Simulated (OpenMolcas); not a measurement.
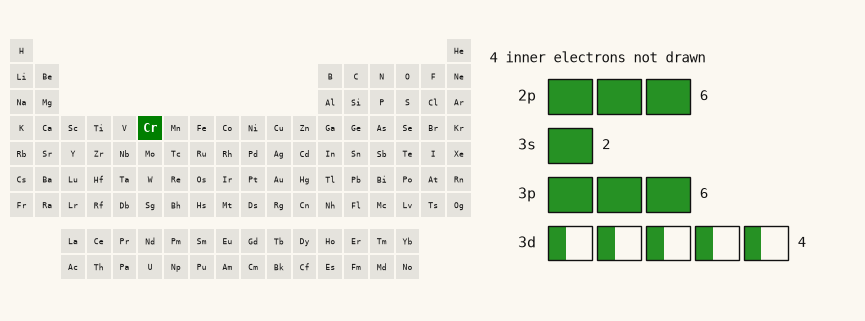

*Left, the place of chromium in the periodic table; right, the outer shells of the leading configuration of the lowest level: a box for each of the 2l + 1 orbitals, shaded by the share of the shell that is filled, with the electron count at the right.*

Multiconfigurational calculation for Cr²⁺ (part 1 of 2)

- system: Cr²⁺, among 6 point charges of −2.2 e at 1.9 Å, octahedron (Oh), whose field is part of the energies.
- method: state-averaged CASSCF, active space 4 electrons in the shell 3d, basis ANO-RCC-VTZP, DKH2 scalar Hamiltonian, spin-orbit coupling by RASSI with atomic mean-field integrals (OpenMolcas)

**The input**
```
&GATEWAY
Coord
1

Cr 0.0 0.0 0.0
Basis=ANO-RCC-VTZP
Group=XYZ
NoMove
AngMom=0.0 0.0 0.0
AMFI
XField
3 Angstrom 0
1.900000 0.000000 0.000000 -2.200000
0.000000 1.900000 0.000000 -2.200000
0.000000 0.000000 1.900000 -2.200000
&SEWARD
&RASSCF
FileOrb=start.orb
Symmetry=1
Spin=5
nActEl=4 0 0
Inactive=3 6
Ras2=5 0
CIRoot=5 5 1
SDav=5
CIMx=300
Iter=120 100
PrWF=0.3
OrbListing=Nothing
MaxOrb=0
SupSym
1
15 4 5 6 7 8 12 13 14 15 16 17 18 19 20 21
0
>>> COPY $Project.JobIph JOB001
&RASSCF
FileOrb=start.orb
Symmetry=1
Spin=3
nActEl=4 0 0
Inactive=3 6
Ras2=5 0
CIRoot=45 45 1
SDav=45
CIMx=300
Iter=120 100
PrWF=0.3
OrbListing=Nothing
MaxOrb=0
SupSym
1
15 4 5 6 7 8 12 13 14 15 16 17 18 19 20 21
0
>>> COPY $Project.JobIph JOB002
&RASSCF
FileOrb=start.orb
Symmetry=1
Spin=1
nActEl=4 0 0
Inactive=3 6
Ras2=5 0
CIRoot=50 50 1
SDav=50
CIMx=300
Iter=120 100
PrWF=0.3
OrbListing=Nothing
MaxOrb=0
SupSym
1
15 4 5 6 7 8 12 13 14 15 16 17 18 19 20 21
0
>>> COPY $Project.JobIph JOB003
&RASSI
NrOfJobIphs=3 5 45 50
1 2 3 4 5
1 2 3 4 5 6 7 8 9 10 11 12 13 14 15 16 17 18 19 20 21 22 23 24 25 26 27
28 29 30 31 32 33 34 35 36 37 38 39 40 41 42 43 44 45
1 2 3 4 5 6 7 8 9 10 11 12 13 14 15 16 17 18 19 20 21 22 23 24 25 26 27
28 29 30 31 32 33 34 35 36 37 38 39 40 41 42 43 44 45 46 47 48 49 50
IphNames
JOB001
JOB002
JOB003
EJob
SpinOrbit
DIPRint=1.0
SOCoupling=1000.0
Subsets=2
Property=9
'ANGMOM' 1 'ANGMOM' 2 'ANGMOM' 3 'MLTPL  1' 1 'MLTPL  1' 2 'MLTPL  1' 3
'AMFI' 1 'AMFI' 2 'AMFI' 3
SOProperty=3
'ANGMOM' 1 'ANGMOM' 2 'ANGMOM' 3
```

The file start.orb holds starting orbitals from an earlier step. A driver script formed the levels outside the program, from RASSI's spin-orbit matrix and the active-space energies, averaged over the components of each term or state.

Launched with:
```bash
OMP_NUM_THREADS=1 MOLCAS_MEM=1689 MOLCAS_PROJECT=a pymolcas a.inp > a.log  # once for each step of the input, in one work folder
```

**The program's output (extracts)**
```
--- SEWARD ---
Basis set label: CR.ANO-RCC...6S5P3D2F1G.

      Electronic valence basis set:
      ------------------
      Associated Effective Charge  24.000000 au
      Associated Actual Charge     24.000000 au
      Nuclear Model: Point charge

      Shell  nPrim  nBasis  Cartesian Spherical Contaminant
         s      21       6        X
         p      15       5        X
         d      10       3                 X
         f       6       2                 X
         g       4       1                 X
                  Relativistic Douglas-Kroll-Hess integrals:
                    - DKH order of Hamiltonian: 2
                    - DKH order of Properties : 0
                  Atomic mean-field integrals
--- RASSCF ---
Wave function specifications:
      -----------------------------

      Number of closed shell electrons          18
      Number of electrons in active shells       4
      Max number of holes in RAS1 space          0
      Max nr of electrons in RAS3 space          0
      Number of inactive orbitals                9
      Number of active orbitals                  5
      Number of secondary orbitals              45
      Spin quantum number                      2.0
      State symmetry                             1
Orbital specifications:
      -----------------------

      Symmetry species                           1   2
                                                ag  au
      Frozen orbitals                            0   0
      Inactive orbitals                          3   6
      Active orbitals                            5   0
      RAS1 orbitals                              0   0
      RAS2 orbitals                              5   0
      RAS3 orbitals                              0   0
      Secondary orbitals                        22  23
      Deleted orbitals                           0   0
      Number of basis functions                 30  29
      Number of CSFs                             5
      Number of root(s) required                 5
      Iter CI   SX   CI       RASSCF       Energy    max ROT     max BLB   max BLB  Level Ln srch  Step   QN
          iter iter root      energy       change     param      element    value   shift minimum  type update
 Nr of preliminary CI iterations:   1
      Total energies have been shifted. Add                -1000.00 au
        1   1   12    0   -56.17521109    0.00E+00   2.05E-01*   6  14 1  1.69E-01*  0.00   0.00    SX    NO
        2   1   14    0   -56.22472357   -4.95E-02*  2.37E-01*   6  12 2  1.61E-01*  0.00   0.00    SX    NO
        3   1   12    0   -56.18029777    4.44E-02* -2.16E-01*   4  10 2 -1.92E-01*  0.00   0.00    SX    NO
        4   1   14    0   -56.21970354   -3.94E-02*  2.07E-01*   6  12 2  1.91E-01*  0.00   0.00    SX    NO
        5   1   12    0   -56.18616194    3.35E-02* -6.33E-02    5  11 2 -1.91E-01*  0.00   0.42    LS   YES
        6   1   12    0   -56.23461848   -4.85E-02*  8.88E-02    4  10 2 -7.05E-02*  0.00   1.91    QN   YES
        7   1   12    0   -56.25069125   -1.61E-02*  7.79E-03    7  20 1 -6.26E-03*  0.00   0.93    QN   YES
        8   1   10    0   -56.25082591   -1.35E-04* -3.37E-03    5  13 1  1.76E-03*  0.00   0.78    QN   YES
        9   1   10    0   -56.25084718   -2.13E-05*  2.26E-04    5  11 2  6.10E-04*  0.00   1.06    QN   YES
       10   1    9    0   -56.25084757   -3.87E-07*  7.53E-05    3  10 1  6.52E-05   0.00   0.99    QN   YES
       11   1    7    0   -56.25084758   -1.16E-08*  1.03E-05    3  12 2  8.46E-06   0.00   0.91    QN   YES
       12   1    4    0   -56.25084758   -3.48E-10  -4.08E-07    3  12 2 -1.09E-06   0.00   0.96    QN   YES
      Convergence after 12 iterations
       13   1    4    0   -56.25084758   -2.73E-12  -4.08E-07    3  12 2  2.72E-07   0.00   0.96    QN   YES
      Natural orbitals and occupation numbers for root  1
      sym 1:   1.000000   0.000000   1.000000   1.000000   1.000000
      Natural orbitals and occupation numbers for root  2
      sym 1:   1.000000   1.000000   1.000000   1.000000  -0.000000
      Natural orbitals and occupation numbers for root  3
      sym 1:   1.000000   1.000000   1.000000   0.000000   1.000000
::    RASSCF root number  1 Total energy:  -1056.27454192
::    RASSCF root number  2 Total energy:  -1056.27454192
::    RASSCF root number  3 Total energy:  -1056.23505135
::    RASSCF root number  4 Total energy:  -1056.23505135
::    RASSCF root number  5 Total energy:  -1056.23505135
--- RASSCF ---
Wave function specifications:
      -----------------------------

      Number of closed shell electrons          18
      Number of electrons in active shells       4
      Max number of holes in RAS1 space          0
      Max nr of electrons in RAS3 space          0
      Number of inactive orbitals                9
      Number of active orbitals                  5
      Number of secondary orbitals              45
      Spin quantum number                      1.0
      State symmetry                             1
Orbital specifications:
      -----------------------

      Symmetry species                           1   2
                                                ag  au
      Frozen orbitals                            0   0
      Inactive orbitals                          3   6
      Active orbitals                            5   0
      RAS1 orbitals                              0   0
      RAS2 orbitals                              5   0
      RAS3 orbitals                              0   0
      Secondary orbitals                        22  23
      Deleted orbitals                           0   0
      Number of basis functions                 30  29
      Number of CSFs                            45
      Number of root(s) required                45
      Iter CI   SX   CI       RASSCF       Energy    max ROT     max BLB   max BLB  Level Ln srch  Step   QN
          iter iter root      energy       change     param      element    value   shift minimum  type update
 Nr of preliminary CI iterations:   1
      Total energies have been shifted. Add                -1000.00 au
        1   1   13    0   -56.11738215    0.00E+00  -5.99E-02    8  16 1 -1.73E-02*  0.00   0.00    SX    NO
        2   1   14    0   -56.11629611    1.09E-03* -6.83E-02    6  12 2 -4.21E-02*  0.00   0.00    SX    NO
        3   1   16    0   -56.11516007    1.14E-03*  9.57E-02    6  12 2  5.23E-02*  0.00   0.00    SX    NO
        4   1   14    0   -56.10908193    6.08E-03* -1.15E-01*   6  12 2 -7.49E-02*  0.00   0.00    SX    NO
        5   1   18    0   -56.10830680    7.75E-04*  7.55E-02    6  12 2  9.20E-02*  0.00   0.48    SX   YES
        6   1   14    0   -56.11853671   -1.02E-02*  1.30E-02    4  12 1  1.09E-02*  0.00   0.81    QN   YES
        7   1   13    0   -56.11923237   -6.96E-04* -1.40E-02    6  12 2 -5.70E-03*  0.00   1.53    SX   YES
        8   1   14    0   -56.11919312    3.93E-05* -1.13E-02    6  12 2  9.76E-03*  0.00   0.46    SX   YES
        9   1   13    0   -56.11928647   -9.33E-05*  4.08E-03    6  12 2 -5.45E-03*  0.00   0.62    QN   YES
       10   1   10    0   -56.11934086   -5.44E-05* -3.45E-04    4  12 1  2.05E-04*  0.00   1.06    QN   YES
       11   1    7    0   -56.11934108   -2.20E-07* -1.61E-05    4  17 1 -1.81E-05   0.00   0.97    QN   YES
       12   1    5    0   -56.11934108   -9.73E-10   9.16E-07    3  10 1  5.66E-06   0.00   1.01    QN   YES
      Convergence after 12 iterations
       13   1    5    0   -56.11934108   -2.46E-11   9.16E-07    3  10 1  2.83E-07   0.00   1.01    QN   YES
      Natural orbitals and occupation numbers for root  1
      sym 1:   1.895430   0.026025   0.995931   1.003034   0.079579
      Natural orbitals and occupation numbers for root  2
      sym 1:   0.072620   0.983746   1.013345   1.905899   0.024390
      Natural orbitals and occupation numbers for root  3
      sym 1:   1.008808   0.027208   1.909375   0.987935   0.066675
::    RASSCF root number  1 Total energy:  -1056.21727370
::    RASSCF root number  2 Total energy:  -1056.21727370
::    RASSCF root number  3 Total energy:  -1056.21727370
::    RASSCF root number  4 Total energy:  -1056.18828908
::    RASSCF root number  5 Total energy:  -1056.18828908
::    RASSCF root number  6 Total energy:  -1056.18828908
::    RASSCF root number  7 Total energy:  -1056.18690799
::    RASSCF root number  8 Total energy:  -1056.18690799
::    RASSCF root number  9 Total energy:  -1056.18482695
::    RASSCF root number 10 Total energy:  -1056.18482695
::    RASSCF root number 11 Total energy:  -1056.18482695
::    RASSCF root number 12 Total energy:  -1056.17550460
::    RASSCF root number 13 Total energy:  -1056.17279161
::    RASSCF root number 14 Total energy:  -1056.15426991
::    RASSCF root number 15 Total energy:  -1056.15426990
::    RASSCF root number 16 Total energy:  -1056.15257619
::    RASSCF root number 17 Total energy:  -1056.15257619
::    RASSCF root number 18 Total energy:  -1056.15257619
::    RASSCF root number 19 Total energy:  -1056.14359158
::    RASSCF root number 20 Total energy:  -1056.14359158
::    RASSCF root number 21 Total energy:  -1056.14359158
::    RASSCF root number 22 Total energy:  -1056.13174902
::    RASSCF root number 23 Total energy:  -1056.13174902
::    RASSCF root number 24 Total energy:  -1056.13174902
::    RASSCF root number 25 Total energy:  -1056.12055841
::    RASSCF root number 26 Total energy:  -1056.12055841
::    RASSCF root number 27 Total energy:  -1056.11233103
::    RASSCF root number 28 Total energy:  -1056.11233103
::    RASSCF root number 29 Total energy:  -1056.11233103
::    RASSCF root number 30 Total energy:  -1056.10644909
--- RASSCF ---
Wave function specifications:
      -----------------------------

      Number of closed shell electrons          18
      Number of electrons in active shells       4
      Max number of holes in RAS1 space          0
      Max nr of electrons in RAS3 space          0
      Number of inactive orbitals                9
      Number of active orbitals                  5
      Number of secondary orbitals              45
      Spin quantum number                      0.0
      State symmetry                             1
Orbital specifications:
      -----------------------

      Symmetry species                           1   2
                                                ag  au
      Frozen orbitals                            0   0
      Inactive orbitals                          3   6
      Active orbitals                            5   0
      RAS1 orbitals                              0   0
      RAS2 orbitals                              5   0
      RAS3 orbitals                              0   0
      Secondary orbitals                        22  23
      Deleted orbitals                           0   0
      Number of basis functions                 30  29
      Number of CSFs                            50
      Number of root(s) required                50
      Iter CI   SX   CI       RASSCF       Energy    max ROT     max BLB   max BLB  Level Ln srch  Step   QN
          iter iter root      energy       change     param      element    value   shift minimum  type update
 Nr of preliminary CI iterations:   1
      Total energies have been shifted. Add                -1000.00 au
        1   1   10    0   -56.05456000    0.00E+00   2.24E-02    8  16 1 -6.15E-03*  0.00   0.00    SX    NO
        2   1   14    0   -56.05437902    1.81E-04*  2.71E-02    5  11 2  1.82E-02*  0.00   0.00    SX    NO
        3   1   14    0   -56.05393366    4.45E-04* -3.83E-02    5  11 2 -2.35E-02*  0.00   0.00    SX    NO
        4   1   14    0   -56.05259481    1.34E-03* -5.01E-02    5  11 2  3.39E-02*  0.00   0.00    SX    NO
        5   1   15    0   -56.05138074    1.21E-03*  3.99E-02    5  11 2 -4.48E-02*  0.00   0.44    SX   YES
        6   1   13    0   -56.05439586   -3.02E-03* -9.45E-03    5  11 2  1.51E-02*  0.00   0.71    QN   YES
        7   1   12    0   -56.05500209   -6.06E-04* -3.56E-03    5  11 2  2.95E-03*  0.00   1.31    QN   YES
        8   1    9    0   -56.05503891   -3.68E-05* -2.85E-04    3  10 1  1.88E-04*  0.00   0.92    QN   YES
        9   1    8    0   -56.05503920   -2.97E-07*  1.60E-05    5  11 2 -4.48E-05   0.00   0.96    QN   YES
       10   1    6    0   -56.05503921   -2.53E-09  -2.26E-06    1  12 2  4.76E-06   0.00   0.96    QN   YES
      Convergence after 10 iterations
       11   1    6    0   -56.05503921   -6.30E-11  -2.26E-06    3  10 1  8.59E-07   0.00   0.96    QN   YES
      Natural orbitals and occupation numbers for root  1
      sym 1:   0.041328   1.831904   1.197089   0.825994   0.103685
      Natural orbitals and occupation numbers for root  2
      sym 1:   0.061924   0.667358   1.523228   1.669647   0.077843
      Natural orbitals and occupation numbers for root  3
      sym 1:   0.105768   0.880501   1.857227   1.125510   0.030993
::    RASSCF root number  1 Total energy:  -1056.17483547
::    RASSCF root number  2 Total energy:  -1056.17483547
::    RASSCF root number  3 Total energy:  -1056.17483546
::    RASSCF root number  4 Total energy:  -1056.17037263
::    RASSCF root number  5 Total energy:  -1056.17037263
::    RASSCF root number  6 Total energy:  -1056.15279150
::    RASSCF root number  7 Total energy:  -1056.14568846
::    RASSCF root number  8 Total energy:  -1056.14568846
::    RASSCF root number  9 Total energy:  -1056.14568846
::    RASSCF root number 10 Total energy:  -1056.14542712
::    RASSCF root number 11 Total energy:  -1056.13896863
::    RASSCF root number 12 Total energy:  -1056.13896863
::    RASSCF root number 13 Total energy:  -1056.13896863
::    RASSCF root number 14 Total energy:  -1056.11977277
::    RASSCF root number 15 Total energy:  -1056.11977277
::    RASSCF root number 16 Total energy:  -1056.10468087
::    RASSCF root number 17 Total energy:  -1056.10468087
::    RASSCF root number 18 Total energy:  -1056.10468087
::    RASSCF root number 19 Total energy:  -1056.09394987
::    RASSCF root number 20 Total energy:  -1056.09394987
::    RASSCF root number 21 Total energy:  -1056.09258581
::    RASSCF root number 22 Total energy:  -1056.07296806
::    RASSCF root number 23 Total energy:  -1056.07296806
::    RASSCF root number 24 Total energy:  -1056.07296806
::    RASSCF root number 25 Total energy:  -1056.07154242
::    RASSCF root number 26 Total energy:  -1056.07154242
::    RASSCF root number 27 Total energy:  -1056.07154242
::    RASSCF root number 28 Total energy:  -1056.05329871
::    RASSCF root number 29 Total energy:  -1056.05154490
::    RASSCF root number 30 Total energy:  -1056.05154490
```

(Continued in part 2.) Outcome of the run: converged.

Time and hardware: the OpenMolcas run behind this took 24 s (wall time) on one thread of Arm Neoverse V2. The host was shared with other jobs, which can slow a run.
